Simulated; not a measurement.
**Run report: Ge3Bi4O12, field-gradient calculation (part 1 of 2)**

The run: field-gradient calculation of Ge3Bi4O12 (38 atoms in the cell). Method and program: DFT PBEsol, scalar-relativistic, plane waves, PAW, no spin polarisation.

The structure derives from an entry of the Crystallography Open Database.

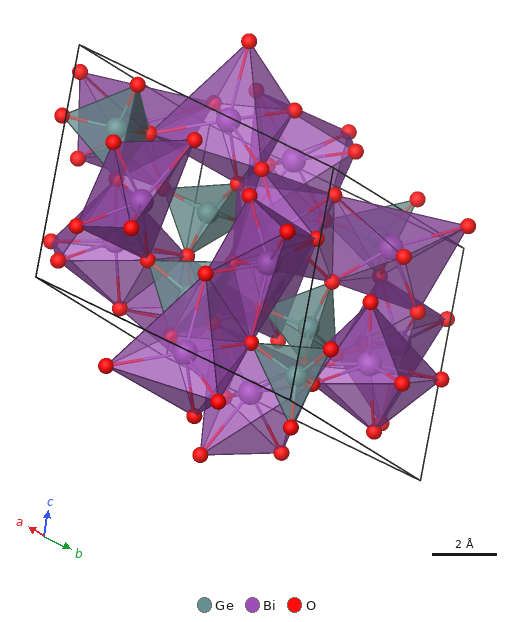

Fig. 1: The input geometry (polyhedral view of the cell of the calculation, seen at an oblique angle; polyhedra are completed across the faces of the cell).

Key numbers

| quantity | value |
| --- | --- |
| outcome | converged |
| space group (tolerance 0.01 Å) | I-43d (220) |
| electrons treated | 348 |
| free energy | −136913.8604 eV |
| Fermi energy | 7.042 eV |
| gap on the k-point mesh | 3.59 eV |
| pressure | 0.01 GPa |
| field gradient V_zz (10²¹ V/m²) | Ge 3.72, Ge 3.72, Ge 3.72, Ge 3.72, Ge 3.72, Ge 3.72, Bi −31.74, Bi −31.74 (the first 8 of 38 sites) |
| largest force (length of the vector) | 0.001 eV/Å |
| hardware | 8 threads of AMD EPYC (Zen 5), 64 GiB of memory available, shared host |
| wall time | 48 s (CPU time 5.6 min) |
| peak memory | 5.6 GiB |

The program warns: the field gradients leave out spin–orbit coupling. Spin–orbit coupling is left out, which matters for Bi.

Input file
```yaml
crystal:
  lattice:
    - [-5.2499432582, 5.2499432582, 5.2499432582]
    - [5.2499432582, -5.2499432582, 5.2499432582]
    - [5.2499432582, 5.2499432582, -5.2499432582]
  atoms:
    - { symbol: Ge, position: [0.25, 0.625, 0.375] }
    - { symbol: Ge, position: [0.375, 0.25, 0.625] }
    - { symbol: Ge, position: [0.75, 0.875, 0.125] }
    - { symbol: Ge, position: [0.125, 0.75, 0.875] }
    - { symbol: Ge, position: [0.625, 0.375, 0.25] }
    - { symbol: Ge, position: [0.875, 0.125, 0.75] }
    - { symbol: Bi, position: [0.1703776623, 0.1703776623, 0.1703776623] }
    - { symbol: Bi, position: [0.8296223377, 0.5, 0.0] }
    - { symbol: Bi, position: [0.5, 0.0, 0.3296223377] }
    - { symbol: Bi, position: [0.0, 0.8296223377, 0.5] }
    - { symbol: Bi, position: [0.3296223377, 0.5, 0.0] }
    - { symbol: Bi, position: [0.6703776623, 0.6703776623, 0.6703776623] }
    - { symbol: Bi, position: [0.0, 0.3296223377, 0.5] }
    - { symbol: Bi, position: [0.5, 0.0, 0.8296223377] }
    - { symbol: O, position: [0.4145358517, 0.3624890697, 0.1971450471] }
    - { symbol: O, position: [0.6375109303, 0.3346559774, 0.0520467821] }
    - { symbol: O, position: [0.6653440226, 0.2173908047, 0.3028549529] }
    - { symbol: O, position: [0.7826091953, 0.5854641483, 0.4479532179] }
    - { symbol: O, position: [0.0854641483, 0.2826091953, 0.9479532179] }
    - { symbol: O, position: [0.8624890697, 0.9145358517, 0.6971450471] }
    - { symbol: O, position: [0.8346559774, 0.1375109303, 0.5520467821] }
    - { symbol: O, position: [0.7173908047, 0.1653440226, 0.8028549529] }
    - { symbol: O, position: [0.1971450471, 0.4145358517, 0.3624890697] }
    - { symbol: O, position: [0.0520467821, 0.6375109303, 0.3346559774] }
    - { symbol: O, position: [0.3028549529, 0.6653440226, 0.2173908047] }
    - { symbol: O, position: [0.4479532179, 0.7826091953, 0.5854641483] }
    - { symbol: O, position: [0.9479532179, 0.0854641483, 0.2826091953] }
    - { symbol: O, position: [0.6971450471, 0.8624890697, 0.9145358517] }
    - { symbol: O, position: [0.5520467821, 0.8346559774, 0.1375109303] }
    - { symbol: O, position: [0.8028549529, 0.7173908047, 0.1653440226] }
    - { symbol: O, position: [0.5854641483, 0.4479532179, 0.7826091953] }
    - { symbol: O, position: [0.3624890697, 0.1971450471, 0.4145358517] }
    - { symbol: O, position: [0.3346559774, 0.0520467821, 0.6375109303] }
    - { symbol: O, position: [0.2173908047, 0.3028549529, 0.6653440226] }
    - { symbol: O, position: [0.9145358517, 0.6971450471, 0.8624890697] }
    - { symbol: O, position: [0.1375109303, 0.5520467821, 0.8346559774] }
    - { symbol: O, position: [0.1653440226, 0.8028549529, 0.7173908047] }
    - { symbol: O, position: [0.2826091953, 0.9479532179, 0.0854641483] }
basis:
  ecutwfc: 420
kpoints:
  mp_grid: { grid: [4, 4, 4] }
hamiltonian:
  xc: pbesol
scf:
  occupations: { method: fixed }
output:
  forces: true
  stress: true
  eigenvalues: true
  efg: {}
  polarization: {}
checkpoint:
  read: start.run
  write: ck
  compress: false
  write_wavefunctions: false
  write_every: 100000
```

Command:
```bash
dft run input.yaml --threads 8 --pin off --max-ram 22528MiB --backend cpu --events-out ev --progress --plain --runs-dir out
```

Log
```
Bi: output.efg is read without spin–orbit coupling, which moves field gradients at and beside such atoms by some per cent and up to a factor of two; PAW files take it under magnetization.noncollinear and magnetization.spin_orbit
Engine: dft, x86_64-unknown-linux-gnu
Pseudopotentials: kind: paw
Pseudopotential: Ge, paw, valence charge 14, recommended cutoff 420 eV (normal), Ge.paw
Pseudopotential: Bi, paw, valence charge 15, recommended cutoff 420 eV (normal), Bi.paw
Pseudopotential: O, paw, valence charge 6, recommended cutoff 420 eV (normal), O.paw
Functional definition: PBEsol
  exchange = pbesol_x
  correlation = pbesol_c
Crystal: 38 atoms, lattice volume = 578.794 Å³
Basis set: ecut = 420 eV, 11297 PW (Γ), exchange–correlation on 128×128×128 points (8 copies of the dense FFT grid, shifted against one another)
Bands: 212, of which v1, the nominal top of the filled ones, is band 174 counted from 1 (173 counted from 0)
Symmetry: 24 space group operations
Space group: I-43d (ITA 220), of the structure as read, at distance tolerance 8.3e-5 Å
k-points: 8 of 64 (time reversal used)
Non-local potential: Ge, projectors of the file, l = 0: 2, l = 1: 2, l = 2: 3, l = 3: 1
Non-local potential: Bi, projectors of the file, l = 0: 2, l = 1: 2, l = 2: 2, l = 3: 2
Non-local potential: O, projectors of the file, l = 0: 2, l = 1: 2, l = 2: 1
PAW form: soft (Blöchl's): semilocal exchange-correlation on the pseudo side does not see the compensation charge
PAW frozen core: Ge, regenerated for the run's functional, and the local potential with it (the file was generated under x = pbe(κ = 0.804, μ = 0.2195149727645171), c = pbe(β = 0.06672455060314922))
PAW frozen core: Bi, regenerated for the run's functional, and the local potential with it (the file was generated under x = pbe(κ = 0.804, μ = 0.2195149727645171), c = pbe(β = 0.06672455060314922))
PAW frozen core: O, regenerated for the run's functional, and the local potential with it (the file was generated under x = pbe(κ = 0.804, μ = 0.2195149727645171), c = pbe(β = 0.06672455060314922))
PAW one-centre angular grid: Ge, 590 points (default); XC on 64 Gauss nodes
PAW one-centre angular grid: Bi, 590 points (default); XC on 64 Gauss nodes
PAW one-centre angular grid: O, 110 points (default); XC on 64 Gauss nodes
Initial density: read from a saved state, or passed on in memory by an earlier SCF of this step, an earlier step, the calling program or the single point that the run made first
Initial wavefunctions: pseudopotential atomic-orbital guess
Functional: x = pbesol(κ = 0.804, μ = 0.12345679012345678), c = pbesol(β = 0.046)
iter 1 solved again at ethr=1.29e-7 eV; its pass at ethr=3.10e-3 eV (dr2=4.48e-4 eV) is discarded
SCF iter   1: F=—  HF=-136913.861534 eV  |F-HF|=—  |Δ(HF+E_count)|=         —  Δρ=1.19e-6  dr2=7.66e-9  ethr=1.29e-7  ⟨swp⟩=4.0  Hψ=9974  notcnv=0  defer=281
eigensolver tolerance schedule: the retry pair's looser diagonalisation over-reported the residual by 58466.60 of it (diagonalisation noise at an unbounded share of the residual, at the tolerance the schedule requests for it); recorded, not acted on — ethr = c·dr2/N_el stays at c = 1.0e-1
preconditioner: auto → Resta (q_TF=auto, 2.506 Å⁻¹)  ε∞=3.3  [insulator: Δε(μ)=3.588 eV  Ē_g=19.073 eV  n_scr=140 (ndim 8)  ℏωp=28.8 eV  f_vac=0.100  ε∞_Penn≈3.3]
SCF iter   2: F=—  HF=-136913.860386 eV  |F-HF|=—  |Δ(HF+E_count)|=   1.15e-3  Δρ=1.24e-6  dr2=7.63e-9  ethr=2.20e-12  ⟨swp⟩=13.9  Hψ=10732  notcnv=0
SCF iter   3: F=-136913.860386 eV  HF=-136913.860386 eV  |F-HF|=1.40e-9  |Δ(HF+E_count)|=   2.04e-9  Δρ=5.38e-7  dr2=1.53e-9  ethr=2.19e-12  ⟨swp⟩=2.0  Hψ=4549  notcnv=0
SCF 1 converged in 3 iterations: F = -136913.860386 eV  dr2 = 1.53e-9
  greatest PAW one-centre occupation: 0.999 electrons in one spin orbital (limit 2), on the Ge atom at site 5 (counted from 0), in its partial waves of l = 2
NSCF: frozen V_eff on 11 k-points
SCF converged after 3 iterations
Free energy (F): -136913.860386 eV
Harris-Foulkes:  -136913.860386 eV  (|F-HF|=1.40e-9)
Internal energy: -136913.860386 eV  (E = F + TS)
E sigma→0 (E₀):  -136913.860386 eV
Fermi energy:    7.041546 eV
--- Per-component energies (eV) ---
  E_band       = -2033.587230
  E_kinetic    = 7270.491610
  E_local      = -37501.436952  (includes V_loc(G=0)·N_el)
  E_nonlocal   = 8259.750119
  E_hartree    = 14409.359893
  E_xc         = -3395.545179
  E_vxc        = -3778.475036  (∫ρ·V_xc dr)
  E_paw        = -99647.222905  (= ΣΔE_a)
  E_vpaw       = -5102.692997  (= ΣTr[D̂ρ^β])
  E_aug_tail   = 0.055854  (compensation charges beyond the density's cutoff)
  E_ewald      = -26316.385372
  E_core_change = 7.072545  (= ΣΔE_core)
  E_smearing   = -0.000000  (= −TS)
  E_closure    = -0.000000  (closes the sum)
  Σ components = -136913.860386   (vs F -136913.860386, Δ=0.00e0)
--- Forces (eV/Å), atoms counted from 1 ---
  atom   1  Ge     0.00000000    -0.00000000     0.00000000
  atom   2  Ge    -0.00000000     0.00000000    -0.00000000
  atom   3  Ge     0.00000000    -0.00000000     0.00000000
  atom   4  Ge    -0.00000000     0.00000000    -0.00000000
  atom   5  Ge    -0.00000000    -0.00000000     0.00000000
  atom   6  Ge    -0.00000000    -0.00000000    -0.00000000
  atom   7  Bi    -0.00064880    -0.00064880    -0.00064880
  atom   8  Bi    -0.00064880     0.00064880     0.00064880
  atom   9  Bi     0.00064880     0.00064880    -0.00064880
  atom  10  Bi     0.00064880    -0.00064880     0.00064880
  atom  11  Bi    -0.00064880     0.00064880     0.00064880
  atom  12  Bi    -0.00064880    -0.00064880    -0.00064880
  atom  13  Bi     0.00064880    -0.00064880     0.00064880
  atom  14  Bi     0.00064880     0.00064880    -0.00064880
  atom  15  O     -0.00018744     0.00023015     0.00039586
  atom  16  O      0.00023015     0.00018744    -0.00039586
  atom  17  O      0.00018744    -0.00023015     0.00039586
  atom  18  O     -0.00023015    -0.00018744    -0.00039586
  atom  19  O     -0.00018744    -0.00023015    -0.00039586
  atom  20  O      0.00023015    -0.00018744     0.00039586
  atom  21  O      0.00018744     0.00023015    -0.00039586
  atom  22  O     -0.00023015     0.00018744     0.00039586
  atom  23  O      0.00039586    -0.00018744     0.00023015
  atom  24  O     -0.00039586     0.00023015     0.00018744
  atom  25  O      0.00039586     0.00018744    -0.00023015
  atom  26  O     -0.00039586    -0.00023015    -0.00018744
  atom  27  O     -0.00039586    -0.00018744    -0.00023015
  atom  28  O      0.00039586     0.00023015    -0.00018744
  atom  29  O     -0.00039586     0.00018744     0.00023015
  atom  30  O      0.00039586    -0.00023015     0.00018744
  atom  31  O     -0.00018744    -0.00039586    -0.00023015
  atom  32  O      0.00023015     0.00039586    -0.00018744
  atom  33  O      0.00018744    -0.00039586     0.00023015
  atom  34  O     -0.00023015     0.00039586     0.00018744
  atom  35  O     -0.00018744     0.00039586     0.00023015
  atom  36  O      0.00023015    -0.00039586     0.00018744
  atom  37  O      0.00018744     0.00039586    -0.00023015
  atom  38  O     -0.00023015    -0.00039586    -0.00018744
  max |Σ_I F_I| component: 1.62e-17 eV/Å
--- Stress (GPa, compression-positive) ---
        0.006532      -0.000000      -0.000000
        0.000000       0.006532       0.000000
       -0.000000       0.000000       0.006532
  P = ⅓ Tr σ = 0.0065 GPa (0.065 kbar)
--- PAW observables at the nuclei: V_zz in 10²¹ V/m², potentials from the cell's mean, atoms counted from 1 ---
  atom   1  Ge V_zz =    +3.718440   η = 0.0000   by run symmetry: allowed
            electrostatic potential = -4322.207690 V   contact ρ = none
  atom   2  Ge V_zz =    +3.718440   η = 0.0000   by run symmetry: allowed
            electrostatic potential = -4322.207690 V   contact ρ = none
  atom   3  Ge V_zz =    +3.718440   η = 0.0000   by run symmetry: allowed
            electrostatic potential = -4322.207690 V   contact ρ = none
  atom   4  Ge V_zz =    +3.718440   η = 0.0000   by run symmetry: allowed
            electrostatic potential = -4322.207690 V   contact ρ = none
  atom   5  Ge V_zz =    +3.718440   η = 0.0000   by run symmetry: allowed
            electrostatic potential = -4322.207690 V   contact ρ = none
  atom   6  Ge V_zz =    +3.718440   η = 0.0000   by run symmetry: allowed
            electrostatic potential = -4322.207690 V   contact ρ = none
  atom   7  Bi V_zz =   -31.744590   η = 0.0000   by run symmetry: allowed
            electrostatic potential = -17827.889429 V   contact ρ = none
  atom   8  Bi V_zz =   -31.744590   η = 0.0000   by run symmetry: allowed
            electrostatic potential = -17827.889429 V   contact ρ = none
  atom   9  Bi V_zz =   -31.744590   η = 0.0000   by run symmetry: allowed
            electrostatic potential = -17827.889429 V   contact ρ = none
  atom  10  Bi V_zz =   -31.744590   η = 0.0000   by run symmetry: allowed
            electrostatic potential = -17827.889429 V   contact ρ = none
  atom  11  Bi V_zz =   -31.744590   η = 0.0000   by run symmetry: allowed
            electrostatic potential = -17827.889429 V   contact ρ = none
  atom  12  Bi V_zz =   -31.744590   η = 0.0000   by run symmetry: allowed
            electrostatic potential = -17827.889429 V   contact ρ = none
  atom  13  Bi V_zz =   -31.744590   η = 0.0000   by run symmetry: allowed
            electrostatic potential = -17827.889429 V   contact ρ = none
  atom  14  Bi V_zz =   -31.744590   η = 0.0000   by run symmetry: allowed
            electrostatic potential = -17827.889429 V   contact ρ = none
  atom  15  O  V_zz =    +9.165708   η = 0.8219   by run symmetry: allowed
            electrostatic potential = -624.188245 V   contact ρ = none
  atom  16  O  V_zz =    +9.165708   η = 0.8219   by run symmetry: allowed
            electrostatic potential = -624.188245 V   contact ρ = none
  atom  17  O  V_zz =    +9.165708   η = 0.8219   by run symmetry: allowed
            electrostatic potential = -624.188245 V   contact ρ = none
  atom  18  O  V_zz =    +9.165708   η = 0.8219   by run symmetry: allowed
            electrostatic potential = -624.188245 V   contact ρ = none
  atom  19  O  V_zz =    +9.165708   η = 0.8219   by run symmetry: allowed
            electrostatic potential = -624.188245 V   contact ρ = none
  atom  20  O  V_zz =    +9.165708   η = 0.8219   by run symmetry: allowed
            electrostatic potential = -624.188245 V   contact ρ = none
  atom  21  O  V_zz =    +9.165708   η = 0.8219   by run symmetry: allowed
            electrostatic potential = -624.188245 V   contact ρ = none
  atom  22  O  V_zz =    +9.165708   η = 0.8219   by run symmetry: allowed
            electrostatic potential = -624.188245 V   contact ρ = none
  atom  23  O  V_zz =    +9.165708   η = 0.8219   by run symmetry: allowed
            electrostatic potential = -624.188245 V   contact ρ = none
  atom  24  O  V_zz =    +9.165708   η = 0.8219   by run symmetry: allowed
            electrostatic potential = -624.188245 V   contact ρ = none
  atom  25  O  V_zz =    +9.165708   η = 0.8219   by run symmetry: allowed
            electrostatic potential = -624.188245 V   contact ρ = none
  atom  26  O  V_zz =    +9.165708   η = 0.8219   by run symmetry: allowed
            electrostatic potential = -624.188245 V   contact ρ = none
  atom  27  O  V_zz =    +9.165708   η = 0.8219   by run symmetry: allowed
            electrostatic potential = -624.188245 V   contact ρ = none
  atom  28  O  V_zz =    +9.165708   η = 0.8219   by run symmetry: allowed
            electrostatic potential = -624.188245 V   contact ρ = none
  atom  29  O  V_zz =    +9.165708   η = 0.8219   by run symmetry: allowed
            electrostatic potential = -624.188245 V   contact ρ = none
  atom  30  O  V_zz =    +9.165708   η = 0.8219   by run symmetry: allowed
            electrostatic potential = -624.188245 V   contact ρ = none
  atom  31  O  V_zz =    +9.165708   η = 0.8219   by run symmetry: allowed
```
